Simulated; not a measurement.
# LiLuF₄: crystal structure

LiLuF₄ (space group I4₁/a, No. 88); a = 5.110 Å and c = 10.513 Å. Cell and atoms were relaxed with r²SCAN.

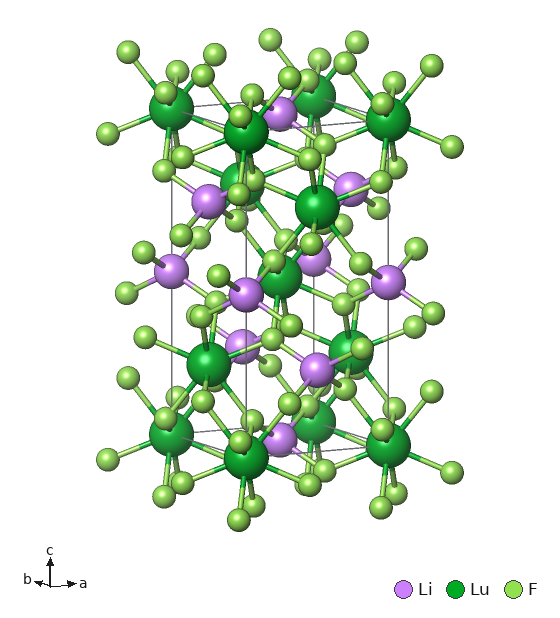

Thin lines mark the conventional cell. Atoms beyond the cell are drawn where they complete the neighbours of those inside.

## Exercises

1. How many F atoms surround each Li, and how far away?
2. How many F atoms surround each Lu, and how far away?
3. And seen from F: to which atoms is it bound?

## Answers

1. Four F, 1.88 Å away.
2. Eight F, 2.20–2.26 Å away.
3. To one Li and two Lu.

The structure is taken as given: this run doesn't tell whether it is the form that the compound takes at room conditions.

The run (cell relaxation, r2SCAN, LiLuF4, 12 atoms, k-mesh 6×6×8, cutoff 500 eV) took 72 s on 4 threads of Intel Xeon 6975P-C (Granite Rapids), shared host.
